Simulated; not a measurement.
**AlSiH3 (triplet): correlated methods under varied settings at distance Al1–H4 along a hydrogen transfer = 1.475 Å**

Aim: run AlSiH3 (triplet) at one geometry under a spread of methods and options, and see what each costs and gives.

Computed with an electronic-structure code, Gaussian basis. Level: the settings change from run to run.

15 further runs of the same task are left out: 9 for a known fault of the program, 1 for a mislabelled method, 5 that didn't finish.

### Step 1. What is computed

The geometry derives from fragments relaxed apart (PBE0/def2-TZVP) and kept rigid, so it is no stationary point. A hydrogen atom is moved between rigid fragments.

5 atoms, charge 0, spin multiplicity 3.

Atoms are counted from 1 here; the program's logs count them from 0.

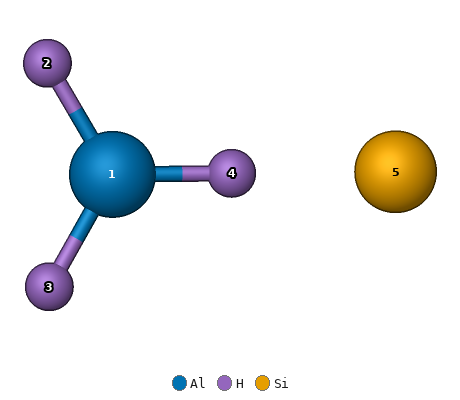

The structure; aluminium blue, hydrogen purple, silicon amber; atoms are numbered from 1 in the order of the file.

### Step 2. MP2 on ROHF/6-31G

Contents of in.yaml:

```yaml
crystal:
  periodic: [false, false, false]
  atoms:
    - {symbol: Al, position_ang: [-1.692174, 0.000000, 0.000000]}
    - {symbol: H, position_ang: [-2.485098, 1.373384, 0.000000]}
    - {symbol: H, position_ang: [-2.485098, -1.373384, 0.000000]}
    - {symbol: H, position_ang: [-0.217174, 0.000000, 0.000000]}
    - {symbol: Si, position_ang: [1.811826, 0.000000, 0.000000]}
basis:
  gaussian: {orbitals: 6-31G}
magnetization: {spin_polarized: false, initial_magnetization: 2}
correlation: {method: mp2, electrons: outside_noble_gas}
output: {forces: true}
```

Started as:

```
$ dft run in.yaml --threads 1 --pin off --events-out ev --progress --plain --max-ram 2393MiB
```

The program printed:

```text
Functional definition: HF
  name "HF"
  cite "Fock, Z. Phys. 61, 126 (1930) doi:10.1007/BF01340294"
  parent pbe
  exchange = exact_x
  correlation = 0
374 factors; integrals over basis functions are off by at most 1.5e-4 eV
mean field evaluation 1: about -14486.8940 eV, gradient 8.5e0 eV
mean field evaluation 2: about -14486.8971 eV, gradient 8.5e0 eV
mean field evaluation 4: about -14487.7946 eV, gradient 5.8e-1 eV
mean field evaluation 8: about -14487.7986 eV, gradient 4.1e-4 eV
mean field evaluation 16: about -14487.7964 eV, gradient 3.7e-1 eV
mean field -14487.79857945 eV, -532.4167776122 hartree, gradient 3.1e-6 eV, S^2 2.000000; 4 other end points of the search recorded, 0 dependent functions left out
mean field evaluation 32: about -14487.8376 eV, gradient 1.4e-4 eV
10 core orbitals not correlated: weight in the atoms' cores, before any rotation towards them, 1.000 or more for the frozen orbitals, at most 0.000 for the correlated occupied ones
reference -14487.79857945 eV, -532.4167776122 hartree; 6, 4 occupied and 16, 18 virtual orbitals, 374 factors
second order -1.63231124 eV of doubles, -0.02497180 eV of singles
the calculation of the forces begins
Total energy: -14489.45586249 eV, -532.4776816406 hartree
Atom 0 at    -1.692174     0.000000     0.000000 Å, force    -2.334180    -0.000000     0.000000 eV/Å
Atom 1 at    -2.485098     1.373384     0.000000 Å, force    -0.033335     0.294374     0.000000 eV/Å
Atom 2 at    -2.485098    -1.373384     0.000000 Å, force    -0.033335    -0.294374    -0.000000 eV/Å
Atom 3 at    -0.217174     0.000000     0.000000 Å, force     2.459016     0.000000    -0.000000 eV/Å
Atom 4 at     1.811826     0.000000     0.000000 Å, force    -0.058166     0.000000    -0.000000 eV/Å
Dipole moment:    -0.420114     0.000000     0.000000 e Å
```

It took 0.6 s on 1 thread of Arm Neoverse V1, shared host.

### Step 3. CCSD on ROHF/6-31G*

Changes to in.yaml since step 2:

```diff
@@ -9,5 +9,5 @@
 basis:
-  gaussian: {orbitals: 6-31G}
+  gaussian: {orbitals: "6-31G*"}
 magnetization: {spin_polarized: false, initial_magnetization: 2}
-correlation: {method: mp2, electrons: outside_noble_gas}
-output: {forces: true}
+correlation: {method: ccsd, electrons: outside_noble_gas}
+scf: {lower_state_search: off}
```

Same command.

The program printed:

```text
Functional definition: HF
  name "HF"
  cite "Fock, Z. Phys. 61, 126 (1930) doi:10.1007/BF01340294"
  parent pbe
  exchange = exact_x
  correlation = 0
these checks for a lower state are left out or cut short: stability, starts, cluster_reference, orbital_swaps, neighbouring_geometries, increment
426 factors; integrals over basis functions are off by at most 5.9e-4 eV
mean field evaluation 1: about -14487.5991 eV, gradient 9.5e0 eV
mean field evaluation 2: about -14487.6126 eV, gradient 9.5e0 eV
mean field evaluation 4: about -14488.6019 eV, gradient 6.2e-1 eV
mean field evaluation 8: about -14488.6057 eV, gradient 1.8e-1 eV
mean field -14488.60599585 eV, -532.4464496177 hartree, gradient 2.6e-6 eV, S^2 2.000000; 0 other end points of the search recorded, 0 dependent functions left out
10 core orbitals not correlated: weight in the atoms' cores, before any rotation towards them, 1.000 or more for the frozen orbitals, at most 0.000 for the correlated occupied ones
reference -14488.60599585 eV, -532.4464496177 hartree; 6, 4 occupied and 28, 30 virtual orbitals, 426 factors
second order -2.68474993 eV of doubles, -0.05880977 eV of singles
cycle   1  -3.38632715 eV  change   -6.4e-1 eV  update   7.0e-2
cycle   2  -3.66411914 eV  change   -2.8e-1 eV  update   2.8e-2
cycle   3  -3.67323187 eV  change   -9.1e-3 eV  update   7.6e-3
cycle   4  -3.67421594 eV  change   -9.8e-4 eV  update   3.2e-3
cycle   5  -3.67479469 eV  change   -5.8e-4 eV  update   1.8e-3
cycle   6  -3.67434777 eV  change    4.5e-4 eV  update   7.5e-4
cycle   7  -3.67429074 eV  change    5.7e-5 eV  update   2.8e-4
cycle   8  -3.67444312 eV  change   -1.5e-4 eV  update   8.1e-5
cycle   9  -3.67441927 eV  change    2.4e-5 eV  update   3.3e-5
cycle  10  -3.67441293 eV  change    6.3e-6 eV  update   1.6e-5
cycle  11  -3.67440800 eV  change    4.9e-6 eV  update   9.1e-6
Total energy: -14492.28040385 eV, -532.5814816209 hartree
Checks for a lower state left out: stability, starts, cluster_reference, orbital_swaps, neighbouring_geometries, increment
```

It took 0.57 s on 1 thread of Arm Neoverse V1, shared host.

From the report: correlation -3.6744 eV; T1 0.021; largest double amplitude 0.05.

### Step 4. NEVPT2(4,4)/def2-SVP

Changes to in.yaml since step 3:

```diff
@@ -9,5 +9,6 @@
 basis:
-  gaussian: {orbitals: "6-31G*"}
+  gaussian: {orbitals: def2-SVP}
 magnetization: {spin_polarized: false, initial_magnetization: 2}
-correlation: {method: ccsd, electrons: outside_noble_gas}
-scf: {lower_state_search: off}
+correlation: {method: sc_nevpt2, electrons: outside_noble_gas, active_space: {window: {electrons: 4, orbitals: 4}}}
+scf: {lower_state_search: light}
+output: {forces: true}
```

Launched as before.

The program printed:

```text
Functional definition: HF
  name "HF"
  cite "Fock, Z. Phys. 61, 126 (1930) doi:10.1007/BF01340294"
  parent pbe
  exchange = exact_x
  correlation = 0
479 factors; integrals over basis functions are off by at most 1.6e-3 eV
mean field evaluation 1: about -14483.7421 eV, gradient 9.9e0 eV
mean field evaluation 2: about -14483.7448 eV, gradient 9.9e0 eV
mean field evaluation 4: about -14484.8165 eV, gradient 7.1e-1 eV
mean field evaluation 8: about -14484.8208 eV, gradient 3.7e-4 eV
mean field evaluation 16: about -14484.8158 eV, gradient 3.5e-1 eV
mean field -14484.82084635 eV, -532.3073479391 hartree, gradient 1.1e-6 eV, S^2 2.000000; 2 other end points of the search recorded, 0 dependent functions left out
reference -14484.82084635 eV, -532.3073479391 hartree; 16, 14 occupied and 35, 37 virtual orbitals, 479 factors
state -14485.19289667 eV, -532.3210205361 hartree
state -14485.19289667 eV, -532.3210205361 hartree; corrected -14488.35873208 eV, -532.4373628416 hartree
the calculation of the forces begins
WARN: the results are in doubt because the forces break the atoms' symmetry
Total energy: -14488.35873208 eV, -532.4373628416 hartree
Atom 0 at    -1.692174     0.000000     0.000000 Å, force    -2.247661    -0.183900    -0.000000 eV/Å
Atom 1 at    -2.485098     1.373384     0.000000 Å, force     0.104287     0.044964     0.000000 eV/Å
Atom 2 at    -2.485098    -1.373384     0.000000 Å, force     0.208801     0.141520    -0.000000 eV/Å
Atom 3 at    -0.217174     0.000000     0.000000 Å, force     2.253150    -0.006597     0.000000 eV/Å
Atom 4 at     1.811826     0.000000     0.000000 Å, force    -0.318576     0.004013     0.000000 eV/Å
Dipole moment:    -0.368959     0.013071     0.000000 e Å
In doubt: the forces break the atoms' symmetry
```

Run time: 2.1 s. Hardware: 1 thread of Arm Neoverse V1, shared host.

From the report: 18 determinants; active occupations 1.98, 1.00, 1.00, 0.02. Mind the lines of doubt at the end of the log.

### Step 5. CCSD on UHF/def2-SVP

Changes to in.yaml since step 4:

```diff
@@ -10,5 +10,4 @@
   gaussian: {orbitals: def2-SVP}
-magnetization: {spin_polarized: false, initial_magnetization: 2}
-correlation: {method: sc_nevpt2, electrons: outside_noble_gas, active_space: {window: {electrons: 4, orbitals: 4}}}
-scf: {lower_state_search: light}
-output: {forces: true}
+magnetization: {spin_polarized: true, initial_magnetization: 2}
+correlation: {method: ccsd, electrons: valence}
+accuracy: high
```

Launched as before.

The program printed:

```text
Functional definition: HF
  name "HF"
  cite "Fock, Z. Phys. 61, 126 (1930) doi:10.1007/BF01340294"
  parent pbe
  exchange = exact_x
  correlation = 0
923 factors; integrals over basis functions are off by at most 3.8e-9 eV
mean field evaluation 1: about -14483.8768 eV, gradient 7.7e0 eV
mean field evaluation 2: about -14483.8787 eV, gradient 7.7e0 eV
mean field evaluation 4: about -14484.9174 eV, gradient 7.2e-1 eV
mean field evaluation 8: about -14484.9403 eV, gradient 3.6e-2 eV
mean field evaluation 16: about -14483.8765 eV, gradient 7.7e0 eV
mean field evaluation 32: about -14483.7015 eV, gradient 2.7e-1 eV
mean field evaluation 64: about -14481.6987 eV, gradient 2.7e0 eV
mean field evaluation 96: about -14481.9160 eV, gradient 1.9e-2 eV
mean field -14484.94015064 eV, -532.3117322911 hartree, gradient 1.4e-8 eV, S^2 2.025762; 5 other end points of the search recorded, 0 dependent functions left out
determinant -14484.94015064 eV, -532.3117322911 hartree, with singles and doubles -14489.41898027 eV, -532.4763262441 hartree
determinant -14483.70401622 eV, -532.2663051889 hartree, with singles and doubles -14488.30231658 eV, -532.4352896103 hartree
determinant -14483.66634208 eV, -532.2649206897 hartree, with singles and doubles -14488.26369069 eV, -532.4338701349 hartree
determinant -14481.91605216 eV, -532.2005987218 hartree, with singles and doubles -14486.60212774 eV, -532.3728088227 hartree
10 core orbitals not correlated: weight in the atoms' cores, before any rotation towards them, 1.000 or more for the frozen orbitals, at most 0.000 for the correlated occupied ones
reference -14484.94015064 eV, -532.3117322911 hartree; 6, 4 occupied and 35, 37 virtual orbitals, 923 factors
second order -3.38975643 eV of doubles, -0.00000000 eV of singles
cycle   1  -4.47870535 eV  change    1.2e-4 eV  update   1.1e-3
cycle   2  -4.47873398 eV  change   -2.9e-5 eV  update   7.9e-4
cycle   3  -4.47877220 eV  change   -3.8e-5 eV  update   4.9e-4
cycle   4  -4.47885749 eV  change   -8.5e-5 eV  update   1.8e-4
cycle   5  -4.47898548 eV  change   -1.3e-4 eV  update   5.3e-5
cycle   6  -4.47906216 eV  change   -7.7e-5 eV  update   2.1e-5
cycle   7  -4.47907682 eV  change   -1.5e-5 eV  update   8.8e-6
cycle   8  -4.47907121 eV  change    5.6e-6 eV  update   4.4e-6
cycle   9  -4.47906548 eV  change    5.7e-6 eV  update   1.7e-6
cycle  10  -4.47906613 eV  change   -6.5e-7 eV  update   7.5e-7
cycle  11  -4.47906676 eV  change   -6.3e-7 eV  update   2.6e-7
cycle  12  -4.47906683 eV  change   -7.0e-8 eV  update   8.3e-8
cycle  13  -4.47906677 eV  change    6.1e-8 eV  update   4.1e-8
cycle  14  -4.47906672 eV  change    5.2e-8 eV  update   2.2e-8
cycle  15  -4.47906682 eV  change   -1.0e-7 eV  update   6.2e-8
cycle  16  -4.47906684 eV  change   -2.2e-8 eV  update   2.1e-8
cycle  17  -4.47906684 eV  change   6.0e-10 eV  update   5.3e-9
cycle  18  -4.47906684 eV  change   7.2e-10 eV  update   2.0e-9
cycle  19  -4.47906684 eV  change   3.0e-10 eV  update  7.2e-10
Total energy: -14489.41921749 eV, -532.4763349615 hartree
```

It took 4.4 s on 1 thread of Arm Neoverse V1, shared host.

From the report: ⟨S²⟩ of the determinant 2.026 (pure triplet: 2.00); correlation -4.4791 eV; T1 0.018; largest double amplitude 0.05.

### Step 6. All runs side by side

 † marks a result that the program doubts.

```csv
level,correlated,functions,energy (eV),time
MP2 on ROHF/6-31G,outside noble gas,32,-14489.4559,0.6 s
CCSD on ROHF/6-31G*,outside noble gas,44,-14492.2804,0.57 s
"NEVPT2(4,4)/def2-SVP †",outside noble gas,51,-14488.3587,2.1 s
CCSD on UHF/def2-SVP,valence,51,-14489.4192,4.4 s
```

### Step 7. What came out

| quantity | value |
| --- | --- |
| runs | 4 |
| quickest | CCSD on ROHF/6-31G*, 0.57 s |
| slowest | CCSD on UHF/def2-SVP, 4.4 s |

Total energies in different bases, with other cores or another treatment of relativity can't be set against each other. CCSD on UHF/def2-SVP took 8 times as long as CCSD on ROHF/6-31G*; the jobs differ in more than the method.
